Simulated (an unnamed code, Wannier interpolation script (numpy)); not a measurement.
# Strain and the Hall conductivities of LiPt

How sensitive is the Hall response of LiPt to the lattice?

Calculated with the unnamed code; LDA, plane waves, spinors with spin–orbit coupling; Wannier interpolation.

## Step 1: Set-up

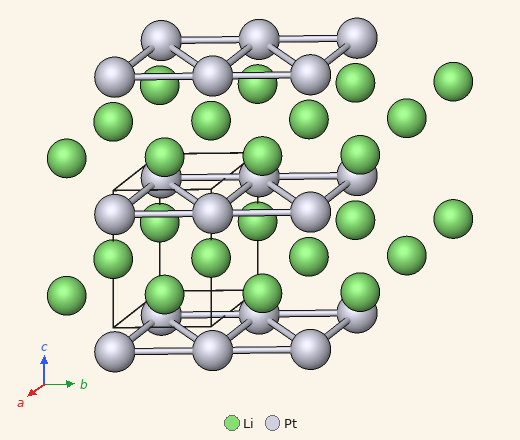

The starting structure, seen from a free direction (lithium green, platinum light grey). 2×3×2 cells are drawn. Some periodic images of atoms are drawn too.

The cell is taken from the Crystallography Open Database. 

## Step 2: SCF on spinors, the unnamed code

Without spin–orbit coupling the spin Hall conductivity of a non-magnetic crystal vanishes, so the run uses two-component states. It also sets the energy scale for the windows of the Wannier step. A path through the zone is solved too, as a test for the model.

The input, input.yaml:

```yaml
crystal:
  lattice:
    - [2.728, 0.0, 0.0]
    - [-1.364, 2.3625173015, 0.0]
    - [0.0, 0.0, 4.226]
  atoms:
    - { symbol: Li, position: [0.0, 0.0, 0.5] }
    - { symbol: Pt, position: [0.6666666667, 0.3333333333, 0.0] }
kpoints:
  mp_grid: { grid: [9, 9, 5] }
  band_path:
    path:
      - [0.0, 0.0, 0.0]
      - [0.5, 0.0, 0.0]
      - [0.3333333333, 0.3333333333, 0.0]
      - [0.0, 0.0, 0.0]
      - [0.0, 0.0, 0.5]
      - [0.5, 0.0, 0.5]
    npoints: 15
scf:
  occupations: { method: fermi_dirac, width: 0.05 }
  n_extra_bands: 17
  max_iter: 120
hamiltonian:
  xc: lda
magnetization:
  noncollinear: true
  spin_orbit: true
output:
  write_bands: true
  eigenvalues: true
checkpoint:
  write: ck
```

Run with:

```sh
> dft run input.yaml --threads 2 --pin off --max-ram 5120MiB --backend cpu --events-out ev --progress --plain --runs-dir out
```

Numbers of over 12 decimals in the logs are rounded to 6 here.

The program printed:

```text
scf.n_extra_bands = 17 over 21 filled bands (N_el = 21.0): the run solves 38 bands
Engine: dft, aarch64-unknown-linux-gnu
Pseudopotentials: kind: paw_fr
Pseudopotential: Li, paw_fr, valence charge 3, recommended cutoff 420 eV (normal), Li.paw#standard-fr
Pseudopotential: Pt, paw_fr, valence charge 18, recommended cutoff 420 eV (normal), Pt.paw#standard-fr
Functional definition: SPW92
[...]
k-point 0: bands = [... 17 lower, 10.9860, 12.6238, 12.6238, 13.3018, 13.3018, 13.9632, 13.9632, 21.0600, ... 13 higher]
  k-point 1: bands = [... 17 lower, 10.9911, 12.5417, 12.5417, 13.1634, 13.1634, 13.2795, 13.2827, 22.3324, ... 13 higher]
  k-point 2: bands = [... 17 lower, 10.9995, 11.5369, 11.5369, 12.6728, 12.6728, 13.2470, 13.2489, 24.8908, ... 13 higher]
  k-point 35: bands = [... 17 lower, 10.6590, 11.8552, 11.8953, 16.5516, 16.5516, 18.9461, 19.1684, 19.2058, ... 13 higher]
[key lines of the parts left out:]
SCF converged after 9 iterations
Magnetization: |M| = 0.0000 μB,  M = (+0.0000, +0.0000, +0.0000) μB
Free energy (F): -12481.109776 eV
Fermi energy:    13.891351 eV
```

Elapsed: 15 s, on 2 threads of Arm Neoverse N1, shared host; peak memory 0.41 GiB.

Numbers from this step:

* Fermi energy: 13.89 eV

The run, held to time reversal, converged; its Fermi energy lies at 13.89 eV on this program's zero.

## Step 3: Overlaps and projections

The dense sums are done on a tight-binding model made from this coarse mesh. The frozen window covers the Fermi energy, where the model has to be best; the outer window reaches high to give the trial orbitals states to project on.

Trial orbitals: Li 2s, Li 2p, Pt 6s, Pt 6p and Pt 5d (26 spinor functions). The windows are counted from the Fermi energy of the run before: outer to 43.6 eV above it, frozen to 3.0 eV.

input.yaml, the sections that differ from step 2:

```yaml
kpoints:
  mp_grid: { grid: [9, 9, 5] }
checkpoint:
  read: ck
output:
  wannier:
    kmesh: [6, 6, 3]
    projections:
      - { species: Li, l: s, shell: 2 }
      - { species: Li, l: p, shell: 2 }
      - { species: Pt, l: s, shell: 6 }
      - { species: Pt, l: p, shell: 6 }
      - { species: Pt, l: d, shell: 5 }
    seedname: w
    disentanglement:
      window: [5.32, 57.52]
      frozen_window: [5.32, 16.89]
      conv_tol: 1.0e-07
      mix: 1.0
    minimise: true
    conv_tol: 1.0e-05
    max_iter: 1500
    write_tb: true
# crystal, scf, hamiltonian, magnetization: as in step 2
```

The program printed:

```text
Li: the file doesn't list 2p, so it is added from the neutral free atom; the dataset's partial waves leave at most 2.1e-5 of an orbital's norm unspanned inside its sphere
Pt: the file doesn't list 6p, so it is added from the neutral free atom; the dataset's partial waves leave at most 1.5e-2 of an orbital's norm unspanned inside its sphere
[...]
Crystal: 2 atoms, lattice volume = 27.236 Å³
[...]
WARN: <dir> 692 periodic images of 692 elements of H(R) lie 4.88e-4 to 1.95e-3 Å beyond their element's nearest image, near the 9.77e-4 Å window within which an element is shared among its images; whether they share it moves the interpolated H(k) by 1.5e-2 eV (Frobenius norm, root mean square over the Brillouin zone); at the model's own mesh points H(k) does not change
[key lines of the parts left out:]
SCF converged after 2 iterations
Magnetization: |M| = 0.0000 μB,  M = (+0.0000, +0.0000, +0.0000) μB
Free energy (F): -12481.109776 eV
Fermi energy:    13.891344 eV
```

Wall time 56 s (2 threads); peak memory 0.63 GiB.

Read from the output:

| Quantity | Value |
| --- | --- |
| gauge-invariant spread | 19.25 Å² |
| total spread | 24.25 Å² |
| line searches of the spread | 69 |
| subspace iterations | 73 |
| mean miss of frozen states between mesh points | 0.01194 eV |

## Step 4: Sums over the zone

The spin Berry curvature peaks sharply where spin–orbit coupling splits states near the Fermi energy, so the sum is repeated on finer meshes, and a temperature smooths the occupation step.

A script picks the subspace from the projections, lowers the spread by a short descent, and takes spin and orbital operators from the orthonormalised projections. Pairs of states closer than 0.02 eV are damped in the spin and orbital sums (the key broadening serves the optics alone). Meshes are rounded to multiples of the Wannier mesh, and the results are averaged over the point group, which imposes its zeros and equalities. The tops of the windows are set anew from the energies on the Wannier mesh. The key l_leaves_out drops the listed p shells from the orbital operator. 

The input, berry.in:

```
seed = w
model = projections
fermi_energy = 13.89135
temperature = 300
threads = 2
electrons = 11
meshes = 30 30 15  60 60 30  90 90 45
reduce_mesh = true
outer_window = 5.32 55.28
frozen_window = 5.32 16.89
subspace_iterations = 15
spread_steps = 150
start = atomic
l_leaves_out = 2 4  # p shells of the metals
broadening = 0.2
plane = -0.5 -0.0 -0.5  1 0 0  0 0 1
plane_points = 61
node_window = 0.2
node_mesh = 14
bands_file = bands.tsv
path = 0 0 0  0.5 -0 0  0.33333333 0.33333333 0  0 0 0  0 0 0.5  0.5 -0 0.5
check_window = 1.5
```

Run with:

```sh
> python berry.py berry.in
```

The program printed:

```text
Wannier interpolation of Berry-phase quantities

 bands 70, functions 26, k-points 108 (6 6 3), neighbours 8
 states in the outer window: 52 to 58; frozen: 10 to 14
 subspace: Omega_I = 19.6894 A^2 after 15 iterations; least singular value of the projections 6.20e-02; spread descent 150 steps; share on the trial orbitals 0.9837
 total spread 25.4977 A^2
   n      centre (A)                     spread (A^2)
   1   -0.4279   -0.4001    2.1117     0.9120
   2    0.3684   -0.4407    2.1114     0.9214
   3    0.0000    0.0001    2.1172     1.0820
   4    0.0000    0.0001    2.1174     1.0818
   5    0.5608   -0.1668    2.1118     0.9122
   6   -0.5761   -0.0976    2.1122     0.9152
[...]
sums are averaged over 24 operations of the point group (12 with time reversal)
 Fermi level of the model for 11 electrons at 300 K: 13.8659 eV (-25 meV from the typed one)

 bands on the path within 1.5 eV of the Fermi level: miss against the run's own, r.m.s. 17.7 meV, largest 65 meV (488 levels)
 model ready after 31 s

 anomalous Hall conductivity at the Fermi level (S/cm)
   mesh            T = 0: yz          zx          xy    |  T: yz          zx          xy       seconds   points summed
   30   30   15          0.0         0.0         0.0  |         0.0         0.0         0.0      16.8     13500
   60   60   30          0.0         0.0         0.0  |         0.0         0.0         0.0      11.3      9072
   90   90   45          0.0         0.0         0.0  |         0.0         0.0         0.0      28.7     23328
 mesh 30 30 15: spin Hall z:xy x:yz y:zx     597.9    1200.0     -21.8; orbital    2762.0     -57.2    1058.1; Nernst   0.000   0.000   0.000
 mesh 60 60 30: spin Hall z:xy x:yz y:zx     475.8    1095.8     -28.9; orbital    2751.5     -64.8    1059.6; Nernst   0.000   0.000   0.000
 mesh 90 90 45: spin Hall z:xy x:yz y:zx     292.8     820.9     -21.2; orbital    2719.0     -66.6    1057.5; Nernst   0.000   0.000   0.000
 largest part removed by the averaging on the shifted mesh 30 30 15 (noise of model and mesh): ahc 3, shc 267, ohc 68

 at the Fermi level, T = 300 K: states below 10.998, density of states 0.600 /eV a cell
[...]
plasma energies xx yy zz (eV):    6.966    6.966    2.925
[...]
spin Hall conductivity ((hbar/e) S/cm); rows current, columns field
   x         0.0        0.0        0.0
             0.0        0.0      820.9
             0.0       21.2        0.0
   y         0.0        0.0     -820.9
             0.0        0.0        0.0
           -21.2        0.0        0.0
   z         0.0      292.8        0.0
          -292.8        0.0        0.0
             0.0        0.0        0.0
 orbital (atom-centred) Hall conductivity ((hbar/e) S/cm); rows current, columns field
   x         0.0        0.0        0.0
             0.0        0.0      -66.6
             0.0    -1057.5        0.0
   y         0.0        0.0       66.6
             0.0        0.0        0.0
          1057.5        0.0        0.0
   z         0.0     2719.0        0.0
         -2719.0        0.0        0.0
             0.0        0.0        0.0
[...]
curvature map on 61 x 61 points: largest |Omega| x y z (A^2)      170.9       99.0      138.9

 touching points of neighbouring bands within 0.2 eV: 2 found (1 s; the search isn't exhaustive)
    k (fractional)              lower band  E-EF (eV)  Chern number
  -0.0271   0.0254   0.0412       13       0.200 line or unresolved
   0.2474  -0.2416   0.4991       13       0.090 line or unresolved

 done after 94 s
```

Run time: 95 s. Hardware: 2 threads; peak memory 0.37 GiB.

Counting electrons on the dense mesh moves the Fermi energy by -25 meV from the typed one; the mesh and smearing of the self-consistent run and the miss of the model all enter. All sums of the script use the moved value.

The model follows the run's bands within 1.5 eV of the Fermi energy to 18 meV r.m.s. and 65 meV at worst, inside the 50 and 400 meV that were set as limits.

On the meshes from coarse to fine the spin Hall component z:xy at 300 K reads 598, 476 and 293 (hbar/e) S/cm. The last step changes it by about 62 %, so the sum is not converged.

T = 300 K, mesh [90, 90, 45]. Spin Hall conductivity against shift of the Fermi energy, zero at the neutral filling; values in (hbar/e) S/cm:

| shift of the Fermi energy (eV) | z:xy | x:yz | y:zx |
| --- | --- | --- | --- |
| -1.4 | 252 | 167 | 241 |
| -1.2 | 340 | 1367 | 224 |
| -1.0 | 927 | 923 | 70.7 |
| -0.8 | 1021 | 1000 | 56 |
| -0.6 | 972 | 1117 | 52.6 |
| -0.4 | 626 | 859 | 48.2 |
| -0.2 | 450 | 890 | 24.5 |
| 0.0 | 293 | 821 | -21.2 |
| 0.2 | 115 | 871 | -28.9 |
| 0.4 | -178 | 991 | -47.5 |
| 0.6 | 481 | 1126 | -70.5 |
| 0.8 | 424 | 965 | -65.4 |
| 1.0 | 424 | 834 | -48.6 |
| 1.2 | 425 | 889 | -16.1 |
| 1.4 | 388 | 959 | 22.8 |

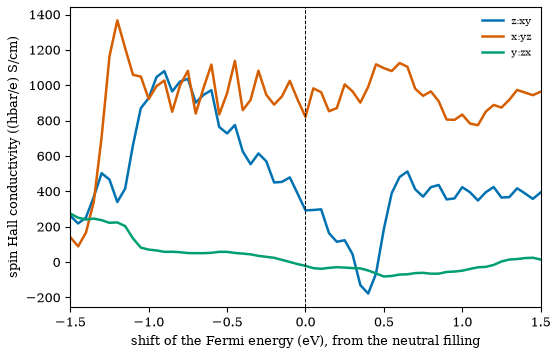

Spin Hall conductivity against shift of the Fermi energy.

## Step 5: The state with spin–orbit coupling, the unnamed code

The cell is changed (volume strain -0.060, counted from the unstrained cell), and the chain is run anew.

The cell differs from the one that the last finished run ended in (a 2.728 → 2.672 Å, b 2.728 → 2.672 Å, c 4.226 → 4.140 Å).

input.yaml, the sections that differ from step 3:

```yaml
crystal:
  lattice:
    - [2.6723109, 0.0, 0.0]
    - [-1.33615545, 2.31428913, 0.0]
    - [0.0, 0.0, 4.1397309]
  atoms:
    - { symbol: Li, position: [0.0, 0.0, 0.5] }
    - { symbol: Pt, position: [0.6666666667, 0.3333333333, 0.0] }
kpoints:
  mp_grid: { grid: [9, 9, 5] }
  band_path:
    path:
      - [0.0, 0.0, 0.0]
      - [0.4999999997, 4.0e-10, 0.0]
      - [0.3333333331, 0.3333333339, 0.0]
      - [0.0, 0.0, 0.0]
      - [0.0, 0.0, 0.5]
      - [0.4999999997, 4.0e-10, 0.5]
    npoints: 15
output:
  write_bands: true
  eigenvalues: true
checkpoint:
  write: ck
# scf, hamiltonian, magnetization: as in step 3
```

Run with:

```sh
> dft run input.yaml --threads 2 --pin off --max-ram 5120MiB --backend cpu --events-out ev --progress --plain --runs-dir out
```

The program printed:

```text
[...]
Crystal: 2 atoms, lattice volume = 25.602 Å³
Basis set: ecut = 420 eV, 523 PW (Γ)
Bands: 38, of which v1, the nominal top of the filled ones, is band 21 counted from 1 (20 counted from 0)
Symmetry: 12 space group operations + 12 with time reversal
[...]
k-points: 36 of 405 (time reversal used)
Projection manifold: j_resolved (fully-relativistic pseudo-atomic orbitals)
[...]
k-point 0: bands = [... 17 lower, 11.9280, 13.8080, 13.8080, 14.4963, 14.4963, 15.0296, 15.0296, 22.7082, ... 13 higher]
  k-point 1: bands = [... 17 lower, 11.9337, 13.7098, 13.7098, 14.2506, 14.2506, 14.4712, 14.4745, 23.9487, ... 13 higher]
  k-point 2: bands = [... 17 lower, 11.9430, 12.5975, 12.5975, 13.8408, 13.8408, 14.4342, 14.4363, 26.4168, ... 13 higher]
  k-point 35: bands = [... 17 lower, 11.5788, 12.9236, 12.9644, 17.7590, 17.7593, 20.3497, 20.5566, 20.7497, ... 13 higher]
[key lines of the parts left out:]
SCF converged after 9 iterations
Magnetization: |M| = 0.0000 μB,  M = (+0.0000, +0.0000, +0.0000) μB
Free energy (F): -12481.130903 eV
Fermi energy:    15.069059 eV
```

It took 14 s on 2 threads; peak memory 0.4 GiB; 27 s of CPU time.

Numbers from this step:

- Fermi energy: 15.07 eV

The run, held to time reversal, converged; its Fermi energy lies at 15.07 eV on this program's zero.

## Step 6: The Wannier set

The Wannier step is made anew for this run.

Trial orbitals: Li 2s, Li 2p, Pt 6s, Pt 6p and Pt 5d (26 spinor functions). The windows are counted from the Fermi energy of the run before: outer to 45.5 eV above it, frozen to 3.0 eV.

input.yaml, the sections that differ from step 5:

```yaml
kpoints:
  mp_grid: { grid: [9, 9, 5] }
checkpoint:
  read: ck
output:
  wannier:
    kmesh: [6, 6, 4]
    projections:
      - { species: Li, l: s, shell: 2 }
      - { species: Li, l: p, shell: 2 }
      - { species: Pt, l: s, shell: 6 }
      - { species: Pt, l: p, shell: 6 }
      - { species: Pt, l: d, shell: 5 }
    seedname: w
    disentanglement: { window: [6.06, 60.53], frozen_window: [6.06, 18.07] }
# crystal, scf, hamiltonian, magnetization: as in step 5
```

The program printed:

```text
[...]
Crystal: 2 atoms, lattice volume = 25.602 Å³
Basis set: ecut = 420 eV, 523 PW (Γ)
Bands: 38, of which v1, the nominal top of the filled ones, is band 21 counted from 1 (20 counted from 0)
Symmetry: 12 space group operations + 12 with time reversal
[...]
k-points: 36 of 405 (time reversal used)
Projection manifold: j_resolved (fully-relativistic pseudo-atomic orbitals)
[...]
k-point 0: bands = [... 17 lower, 11.9280, 13.8079, 13.8079, 14.4963, 14.4963, 15.0296, 15.0296, 22.7082, ... 13 higher]
  k-point 1: bands = [... 17 lower, 11.9337, 13.7098, 13.7098, 14.2506, 14.2506, 14.4712, 14.4745, 23.9487, ... 13 higher]
  k-point 2: bands = [... 17 lower, 11.9430, 12.5975, 12.5975, 13.8408, 13.8408, 14.4342, 14.4363, 26.4168, ... 13 higher]
  k-point 35: bands = [... 17 lower, 11.5788, 12.9235, 12.9644, 17.7590, 17.7593, 20.3497, 20.5566, 20.7497, ... 13 higher]
[key lines of the parts left out:]
SCF converged after 2 iterations
Magnetization: |M| = 0.0000 μB,  M = (+0.0000, +0.0000, +0.0000) μB
Free energy (F): -12481.130903 eV
Fermi energy:    15.069056 eV
```

Elapsed: 43 s, on 2 threads; peak memory 0.73 GiB; 79 s of CPU time.

The run warns that some states missed the solver's threshold; the test on the path below shows whether that reached the model.

The run wrote the overlaps, projections and energies for the next step.

## Step 7: Berry-phase sums

The script again builds its own model from the overlaps and sums it.

The input, berry.in:

```
seed = w
model = projections
fermi_energy = 15.06906
temperature = 300
threads = 2
electrons = 11
meshes = 24 24 16  54 54 36  84 84 56
reduce_mesh = true
outer_window = 6.06 58.65
frozen_window = 6.06 18.07
subspace_iterations = 15
spread_steps = 150
start = atomic
broadening = 0.2
plane = -0.0 -0.5 -0.5  0 1 0  0 0 1
plane_points = 61
node_window = 0.2
node_mesh = 14
bands_file = bands.tsv
path = 0 0 0  0.5 4e-10 0  0.33333333 0.33333333 0  0 0 0  0 0 0.5  0.5 4e-10 0.5
check_window = 1.5
```

Run with:

```sh
> python berry.py berry.in
```

The program printed:

```text
Wannier interpolation of Berry-phase quantities

 bands 70, functions 26, k-points 144 (6 6 4), neighbours 8
 states in the outer window: 53 to 58; frozen: 10 to 14
 subspace: Omega_I = 19.4554 A^2 after 15 iterations; least singular value of the projections 5.73e-02; spread descent 150 steps; share on the trial orbitals 0.9850
 total spread 25.6707 A^2
   n      centre (A)                     spread (A^2)
   1   -0.0591   -0.5748    2.0712     0.9271
   2   -0.0953   -0.5710    2.0711     0.9251
   3    0.0000   -0.0001    2.0671     1.0773
   4    0.0000   -0.0001    2.0672     1.0771
   5    0.0951   -0.0329    2.0699     1.1157
   6    0.1526   -0.0348    2.0699     1.1050
[...]
sums are averaged over 24 operations of the point group (12 with time reversal)
 Fermi level of the model for 11 electrons at 300 K: 15.1011 eV (+32 meV from the typed one)

 bands on the path within 1.5 eV of the Fermi level: miss against the run's own, r.m.s. 8.3 meV, largest 36 meV (486 levels)
 model ready after 39 s

 anomalous Hall conductivity at the Fermi level (S/cm)
   mesh            T = 0: yz          zx          xy    |  T: yz          zx          xy       seconds   points summed
   24   24   16          0.0         0.0         0.0  |         0.0         0.0         0.0      10.7      9216
   54   54   36          0.0         0.0         0.0  |         0.0         0.0         0.0      10.1      8640
   84   84   56          0.0         0.0         0.0  |         0.0         0.0         0.0      31.9     27648
 mesh 24 24 16: spin Hall z:xy x:yz y:zx      82.2     802.6       0.2; orbital    5076.6    -320.6     273.5; Nernst   0.000   0.000   0.000
 mesh 54 54 36: spin Hall z:xy x:yz y:zx     290.4     867.4     -16.5; orbital    5224.4    -354.8     324.4; Nernst   0.000   0.000   0.000
 mesh 84 84 56: spin Hall z:xy x:yz y:zx     373.5     914.6     -15.3; orbital    5181.9    -357.2     308.1; Nernst   0.000   0.000   0.000
 largest part removed by the averaging on the shifted mesh 24 24 16 (noise of model and mesh): ahc 13, shc 114, ohc 173

 at the Fermi level, T = 300 K: states below 11.004, density of states 0.608 /eV a cell
[...]
plasma energies xx yy zz (eV):    7.772    7.772    3.184
[...]
spin Hall conductivity ((hbar/e) S/cm); rows current, columns field
   x         0.0        0.0        0.0
             0.0        0.0      914.6
             0.0       15.3        0.0
   y         0.0        0.0     -914.6
             0.0        0.0        0.0
           -15.3        0.0        0.0
   z         0.0      373.5        0.0
          -373.5        0.0        0.0
             0.0        0.0        0.0
 orbital (atom-centred) Hall conductivity ((hbar/e) S/cm); rows current, columns field
   x         0.0        0.0        0.0
             0.0        0.0     -357.2
             0.0     -308.1        0.0
   y         0.0        0.0      357.2
             0.0        0.0        0.0
           308.1        0.0        0.0
   z         0.0     5181.9        0.0
         -5181.9        0.0        0.0
             0.0        0.0        0.0
[...]
curvature map on 61 x 61 points: largest |Omega| x y z (A^2)        5.9        1.5       13.5

 touching points of neighbouring bands within 0.2 eV: 4 found (2 s; the search isn't exhaustive)
    k (fractional)              lower band  E-EF (eV)  Chern number
   0.0005   0.0029   0.0007       13      -0.068 line or unresolved
  -0.2526   0.0065   0.4964       13       0.066 line or unresolved
  -0.0013  -0.2449   0.4962       13       0.044 line or unresolved
   0.5000  -0.5000   0.0000        9      -0.028 line or unresolved

 done after 99 s
```

The job ended after 99 s (2 threads; peak memory 0.47 GiB).

Counting electrons on the dense mesh moves the Fermi energy by +32 meV from the typed one; the mesh and smearing of the self-consistent run and the miss of the model all enter. All sums of the script use the moved value.

The model follows the run's bands within 1.5 eV of the Fermi energy to 8.3 meV r.m.s. and 36 meV at worst, inside the 50 and 400 meV that were set as limits.

On the meshes from coarse to fine the spin Hall component z:xy at 300 K reads 82, 290 and 374 (hbar/e) S/cm. The last step changes it by about 22 %, so the sum is not converged.

[end of part 1 of 2]

[Logs and program files are shortened in this print: banners, set-up blocks, solver, clock and traceback lines can be left out without a mark of their own.]

[Logs are printed without paths, hosts, clocks, repeated set-up lines and the standing remarks that a program may print on its own settings, such as how far it seeks lower states.]

[Hosts, paths, dates, database ids (printed as entryN), source tags and the programs' standing remarks are cut or masked in the printed files.]

[Where a cell is said to come from a database of computed structures, the database is the Materials Project.]

[Lattice constants of own cells that a recipe calls measured were typed without a cited source.]
